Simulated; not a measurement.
# Computing U for Ce in CeAg2Ge2

Aim: a Hubbard U for Ce in CeAg2Ge2 from linear response.

Calculated with an electronic-structure code; functionals named at each step; plane waves, collinear spin, no spin–orbit coupling.

In doubt: a part-filled 4f shell, where there is one, can sit in one of many states, so energies may not be the lowest and differences between runs may mislead.

## Step 1: The starting structure

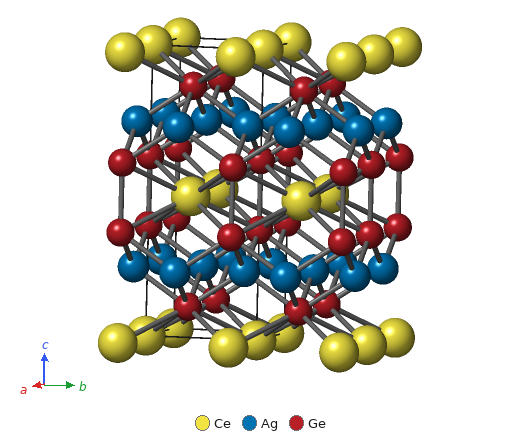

The cell as given, slightly off an axis (cerium yellow, silver blue, germanium red). 2×2×1 cells are drawn. This picture shows the conventional cell, with its axes. Some periodic images of atoms are drawn too.

Open 4f shells have many stationary orbital fillings and no spin–orbit coupling acts here, so energy differences of a few meV can stem from the filling and not from the order.

## Step 2: The magnetic state

The response depends on the magnetic state, so a state is chosen first, with a typed U.

One start converged, under PBE with U = 6.12 eV on Ce f.

The input, input.yaml:

```yaml
crystal:
  lattice:
    - [-2.15, 2.15, 5.49]
    - [2.15, -2.15, 5.49]
    - [2.15, 2.15, -5.49]
  atoms:
    - { symbol: Ce, position: [0.0, 0.0, 0.0], spin: 1.0 }
    - { symbol: Ag, position: [0.75, 0.25, 0.5] }
    - { symbol: Ag, position: [0.25, 0.75, 0.5] }
    - { symbol: Ge, position: [0.38, 0.38, 0.0] }
    - { symbol: Ge, position: [0.62, 0.62, 0.0] }
magnetization:
  spin_polarized: true
kpoints:
  mp_grid: { grid: [13, 13, 13] }
hamiltonian:
  xc: pbe
  hubbard: { sites: [{ species: Ce, l: f, u_eff: 6.12 }] }
scf:
  occupations: { method: fermi_dirac, width: 0.1 }
output:
  eigenvalues: true
```

Launch:

```
> dft run input.yaml --threads 2 --pin off --max-ram 5120MiB --backend cpu --events-out ev --progress --plain --runs-dir out
```

Numbers of over 12 decimals in the logs are rounded to 6 here.

The log of the run:

```text
basis.fft_grid_basis auto: the FFT boxes are laid along the combinations [[1, 0, 1], [0, 1, 1], [0, 0, 1]] of the cell's own vectors, 4.300, 4.300 and 6.276 Å long. The dense box has 30×30×45 points. Along the cell's own vectors, as sized, it would have 45×45×45, 2.25 times as many. Of the 16 symmetry operations that the crystal satisfies within crystal.symmetry.tolerance (time reversal apart; of a slab, those that k [...]
Ce: projections on atomic orbitals take those of the free atom [Kr 4d10] 4f1 5s2 5p6 5d1 6s2, of charge +0.00 (hamiltonian.pseudopotentials.projection_atoms); the dataset's partial waves leave at most 1.4e-5 of an orbital's norm unspanned inside its sphere
Ag: projections on atomic orbitals take those of the free atom [Ar 3d10] 4s2 4p6 4d10 5s1, of charge +0.00 (hamiltonian.pseudopotentials.projection_atoms); the dataset's partial waves leave at most 1.2e-5 of an orbital's norm unspanned inside its sphere
Ge: projections on atomic orbitals take those of the free atom [Ar] 3d10 4s2 4p2, of charge +0.00 (hamiltonian.pseudopotentials.projection_atoms); the dataset's partial waves leave at most 1.2e-6 of an orbital's norm unspanned inside its sphere
band count auto-derived: 49 (N_el = 78.0; filled up to band 39; 48 by the electrons, moments and atoms)
Engine: dft, aarch64-unknown-linux-gnu
Pseudopotentials: kind: paw
Pseudopotential: Ce, paw, valence charge 12, recommended cutoff 420 eV (normal), Ce.paw
Pseudopotential: Ag, paw, valence charge 19, recommended cutoff 420 eV (normal), Ag.paw
[...]
Magnetization: 1.0330 μB (39.5165 up, 38.4835 down)
Absolute magnetization: 1.0927 μB (∫|ρ↑−ρ↓|, with the PAW one-centre terms)
Spin contamination: 0.0496 ħ² per cell (⟨S²⟩ above its minimum at these occupations)
Per-site moments (μB) at R_I (Å): [(1.009947, 1.366930), (-0.00190803, 1.064535), (-0.00190803, 1.064535), (-0.00538357, 1.064535), (-0.00538357, 1.064535)]
Free energy (F): -30347.955852 eV
Harris-Foulkes:  -30347.955852 eV  (|F-HF|=1.57e-8)
Internal energy: -30347.914280 eV  (E = F + TS)
E sigma→0 (E₀):  -30347.935066 eV
Entropy (-TS):   -0.041572 eV (-8.314 meV/atom)
Fermi energy:    14.457075 eV
--- Per-component energies (eV) ---
  E_band       = -752.259090
  E_kinetic    = 1646.401746
  E_local      = -10823.734834  (includes V_loc(G=0)·N_el)
  E_nonlocal   = 955.021918
  E_hartree    = 4865.631866
  E_xc         = -745.616759
  E_vxc        = -849.040524  (∫ρ·V_xc dr)
  E_hubbard    = 0.174274  (on-site DFT+U / exact-exchange correction)
  E_vhub       = -2.868794  (the Hubbard potential's part of the band-sum identity)
  E_paw        = -17320.715634  (= ΣΔE_a)
  E_vpaw       = -1409.304912  (= ΣTr[D̂ρ^β])
  E_aug_tail   = 0.001313  (compensation charges beyond the density's cutoff)
  E_ewald      = -8925.078171
  E_smearing   = -0.041572  (= −TS)
  E_closure    = 0.000000  (closes the sum)
  Σ components = -30347.955852   (vs F -30347.955852, Δ=0.00e0)
--- Band table (eV; the first three rows and the last of 686) ---
  k-point 0 ↑: bands = [... 35 lower, 11.0315, 12.7806, 12.7900, 13.7238, 15.2854, 15.3219, 16.8340, 17.0079, ... 12 higher]
  k-point 1 ↑: bands = [... 35 lower, 11.0257, 12.6347, 12.8689, 13.5843, 14.5662, 15.6012, 17.0196, 17.2278, ... 12 higher]
  k-point 2 ↑: bands = [... 35 lower, 11.0093, 12.3676, 13.0119, 13.3301, 13.6907, 16.2242, 16.9964, 17.0867, ... 12 higher]
  k-point 342 ↓: bands = [... 35 lower, 13.0788, 13.7315, 14.4202, 15.1615, 15.9978, 16.1176, 16.7160, 16.8108, ... 12 higher]
Occupation matrices written to <dir>
[key lines of the parts left out:]
SCF converged after 17 iterations (8 of them in the search for the orbital order of the open f shells)
```

The job ended after 5.5 min (2 threads of Arm Neoverse V2, shared host; peak memory 2.7 GiB).

Spin moment in the sphere by atom:

| atom | spin moment in the sphere (μB) |
| --- | --- |
| Ce1 | 1.01 |
| Ag2 | 0.00 |
| Ag3 | 0.00 |
| Ge4 | -0.01 |
| Ge5 | -0.01 |

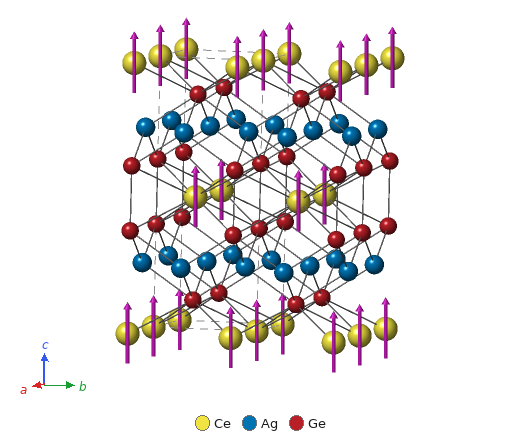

Spin moment in the sphere as arrows, the longest 1.01 μB. Up and down stand for the sign. Arrows give size and sign along the axis of quantisation, drawn up and down the page. 2×2×1 conventional cells are drawn. Some periodic images of atoms are drawn too.

## Step 3: PBE

A run without U, to see what the plain functional makes of this start.

input.yaml, the sections that differ from step 2:

```yaml
crystal:
  lattice:
    - [-2.15, 2.15, 5.49]
    - [2.15, -2.15, 5.49]
    - [2.15, 2.15, -5.49]
  atoms:
    - { symbol: Ce, position: [0.0, 0.0, 0.0], spin: 1.1 }
    - { symbol: Ag, position: [0.75, 0.25, 0.5] }
    - { symbol: Ag, position: [0.25, 0.75, 0.5] }
    - { symbol: Ge, position: [0.38, 0.38, 0.0] }
    - { symbol: Ge, position: [0.62, 0.62, 0.0] }
hamiltonian:
  xc: pbe
# magnetization, kpoints, scf, output: as in step 2
```

The log of the run:

```text
[...]
Crystal: 5 atoms, lattice volume = 101.510 Å³
Basis set: ecut = 420 eV, 1995 PW (Γ), FFT grids on a1+a3, a2+a3, a3
Bands: 49, of which v1, the nominal top of the filled ones, is band 39 counted from 1 (38 counted from 0)
Symmetry: 16 space group operations
[...]
k-points: 196 of 2197
[...]
Starting moments: Σ|m| = 1.1 μB on 1 of 5 sites
[...]
SCF iter   1: F=—  HF=-30352.823148 eV  |F-HF|=—  |Δ(HF+E_count)|=         —  Δρ=7.56e-2 (↑6.73e-2 ↓7.56e-2)  dr2=2.19e1  dr2_m=2.59e-1  M=0.562 μB ∫|m|=0.588 μB  β_m=0.30  ethr=3.10e-3  ⟨swp⟩=5.2  Hψ=62510  notcnv=0
[...]
SCF iter  17: F=-30348.538426 eV  HF=-30348.538426 eV  |F-HF|=7.43e-9  |Δ(HF+E_count)|=   1.42e-9  Δρ=2.31e-6 (↑2.31e-6 ↓2.52e-7)  dr2=7.67e-9  dr2_m=1.11e-9  M=0.883 μB ∫|m|=0.929 μB  ethr=3.15e-11  ⟨swp⟩=1.1  Hψ=45688  notcnv=0
SCF 1 converged in 17 iterations: F = -30348.538426 eV  dr2 = 7.67e-9
[...]
the search or the solves at the SCF's close seem to have found levels that the self-consistency loop had missed (the run counts 4). By its estimate they hold under 1e-12 electrons; where the run keeps them, the occupations were computed again with them
SCF converged after 17 iterations
Magnetization: 0.8830 μB (39.4415 up, 38.5585 down)
Absolute magnetization: 0.9301 μB (∫|ρ↑−ρ↓|, with the PAW one-centre terms)
[...]
Per-site moments (μB) at R_I (Å): [(0.847309, 1.366930), (-0.00136335, 1.064535), (-0.00136335, 1.064535), (-0.00376919, 1.064535), (-0.00376919, 1.064535)]
Free energy (F): -30348.538426 eV
[...]
Internal energy: -30348.315800 eV  (E = F + TS)
E sigma→0 (E₀):  -30348.427113 eV
Entropy (-TS):   -0.222626 eV (-44.525 meV/atom)
Fermi energy:    14.397258 eV
[...]
--- Band table (eV; the first three rows and the last of 392) ---
  k-point 0 ↑: bands = [... 35 lower, 12.7782, 12.7782, 13.7958, 14.2806, 14.2806, 14.5251, 14.5584, 14.6097, ... 6 higher]
  k-point 1 ↑: bands = [... 35 lower, 12.6207, 12.8457, 13.6240, 14.0785, 14.3966, 14.5342, 14.5647, 14.6613, ... 6 higher]
  k-point 2 ↑: bands = [... 35 lower, 12.3409, 12.9608, 13.3555, 13.5583, 14.5206, 14.5510, 14.5838, 14.7343, ... 6 higher]
  k-point 195 ↓: bands = [... 35 lower, 12.9706, 13.7040, 14.3446, 14.7337, 14.9540, 15.0828, 15.0855, 15.3560, ... 6 higher]
```

Run time: 2.2 min. Hardware: 2 threads; peak memory 1.4 GiB.

This step gave:

```
magnetization  : 0.883 μB
final state    : ferromagnetic
largest moment : 0.847 μB
```

## Step 4: Another input

The input is changed on purpose, to see how the run answers a poor choice.

input.yaml: that of step 3 with these lines changed.

```diff
@@ -19,2 +19,3 @@
   occupations: { method: fermi_dirac, width: 0.1 }
+  max_iter: 3
 output:
```

The log of the run:

```text
basis.fft_grid_basis auto: the FFT boxes are laid along the combinations [[1, 0, 1], [0, 1, 1], [0, 0, 1]] of the cell's own vectors, 4.300, 4.300 and 6.276 Å long. The dense box has 30×30×45 points. Along the cell's own vectors, as sized, it would have 45×45×45, 2.25 times as many. Of the 16 symmetry operations that the crystal satisfies within crystal.symmetry.tolerance (time reversal apart; of a slab, those that k [...]
band count auto-derived: 49 (N_el = 78.0; filled up to band 39; 48 by the electrons, moments and atoms)
Engine: dft, aarch64-unknown-linux-gnu
Pseudopotentials: kind: paw
Pseudopotential: Ce, paw, valence charge 12, recommended cutoff 420 eV (normal), Ce.paw
Pseudopotential: Ag, paw, valence charge 19, recommended cutoff 420 eV (normal), Ag.paw
Pseudopotential: Ge, paw, valence charge 14, recommended cutoff 420 eV (normal), Ge.paw
Functional definition: PBE
  parameter kappa = 0.804
  parameter beta = 0.066725
  exchange = pbe_x(kappa = kappa, mu = beta*pi^2/3)
  correlation = pbe_c(beta = beta)
Crystal: 5 atoms, lattice volume = 101.510 Å³
Basis set: ecut = 420 eV, 1995 PW (Γ), FFT grids on a1+a3, a2+a3, a3
Bands: 49, of which v1, the nominal top of the filled ones, is band 39 counted from 1 (38 counted from 0)
Symmetry: 16 space group operations
Space group: I4/mmm (ITA 139), of the structure as read, at distance tolerance 4.7e-5 Å
Magnetic group: BNS 139.531 (UNI 1191), of the structure as read, at distance tolerance 4.7e-5 Å
k-points: 196 of 2197
Non-local potential: Ce, projectors of the file, l = 0: 3, l = 1: 2, l = 2: 2, l = 3: 3
Non-local potential: Ag, projectors of the file, l = 0: 3, l = 1: 2, l = 2: 2, l = 3: 1
Non-local potential: Ge, projectors of the file, l = 0: 2, l = 1: 2, l = 2: 3, l = 3: 1
[...]
PAW one-centre angular grid: Ag, 590 points (default); XC on 64 Gauss nodes
PAW one-centre angular grid: Ge, 590 points (default); XC on 64 Gauss nodes
Initial density: superposition of atomic densities (chi_scale 0.1, normalization cell, long waves kept (reshape's long-wave potential 0.00 eV rms))
Starting moments: Σ|m| = 1.1 μB on 1 of 5 sites
Initial wavefunctions: pseudopotential atomic-orbital guess
Functional: x = pbe(κ = 0.804, μ = 0.219515), c = pbe(β = 0.066725)
SCF iter   1: F=—  HF=-30352.822902 eV  |F-HF|=—  |Δ(HF+E_count)|=         —  Δρ=7.57e-2 (↑6.75e-2 ↓7.57e-2)  dr2=2.20e1  dr2_m=2.59e-1  M=0.561 μB ∫|m|=0.587 μB  β_m=0.30  ethr=3.10e-3  ⟨swp⟩=6.1  Hψ=179453  notcnv=0
Mixer restart at iter 1: flushing history
preconditioner: auto → Kerker (q_TF=auto, 2.611 Å⁻¹)  [metal: Δε(μ)=0.003 eV  Ē_g=13.259 eV  σ=0.100 eV  W_gap=0.01  n_scr=32 (ndim 8)  ℏωp=28.5 eV  f_vac=0.001  D(μ)=5.35/eV (n_scr^D=44)]
spin=Collinear: Kerker preconditioning applied to the charge; magnetization (m = ρ↑ − ρ↓) channel mixes plain (no charge-response kernel on spin).
SCF iter   2: F=—  HF=-30349.757003 eV  |F-HF|=—  |Δ(HF+E_count)|=    3.07e0  Δρ=4.40e-2 (↑3.47e-2 ↓4.40e-2)  dr2=5.58e0  dr2_m=1.27e-1  M=0.550 μB ∫|m|=0.581 μB  β_m=0.43  ethr=3.10e-3  ⟨swp⟩=5.3  Hψ=163088  notcnv=0
SCF iter   3: F=—  HF=-30348.575163 eV  |F-HF|=—  |Δ(HF+E_count)|=    1.18e0  Δρ=1.85e-2 (↑9.99e-3 ↓1.85e-2)  dr2=7.70e-1  dr2_m=3.88e-2  M=0.637 μB ∫|m|=0.676 μB  β_m=0.55  ethr=3.10e-3  ⟨swp⟩=5.1  Hψ=155873  notcnv=0
Error: did not converge after 3 iterations: dr2 = 7.70e-1 (threshold 1.00e-7), under the density mixer `msr1`, which `scf.mixing.algorithm: auto` chose by the deck's other keys (type `scf.mixing.algorithm: msr1` to keep it); raise `scf.max_iter`, which need not help a stalled SCF, or adjust the mixing (`scf.mixing`) or, under a smearing, its width (`scf.occupations.width`, in either direction: another width is another result); this SCF holds its density and magnetisation to the symmetry operations that it keeps, and cannot end on a state that breaks one of them: if the state sought breaks one, re-run with `crystal.symmetry.detect: [rest of the remark cut]
```

Elapsed: 69 s, on 2 threads; peak memory 1.3 GiB.

The run stopped without converging, so none of its numbers is a property of the system.

The program's message: “Error: did not converge after 3 iterations: dr2 = 7.70e-1 (threshold 1.00e-7), under the density mixer `msr1`, which `scf.mixing.algorithm: auto` chose by the deck's other keys (type `scf.mixing.algor …”

The fault put into the input: too few SCF iterations (scf.max_iter = 3).

(Continued in part 2 of 2.)

[Logs and program files are shortened in this print: banners, set-up blocks, solver, clock and traceback lines can be left out without a mark of their own.]

[Logs are printed without paths, hosts, clocks, repeated set-up lines and the standing remarks that a program may print on its own settings, such as how far it seeks lower states.]

[Hosts, paths, dates, database ids (printed as entryN), source tags and the programs' standing remarks are cut or masked in the printed files.]

[Where a cell is said to come from a database of computed structures, the database is the Materials Project.]
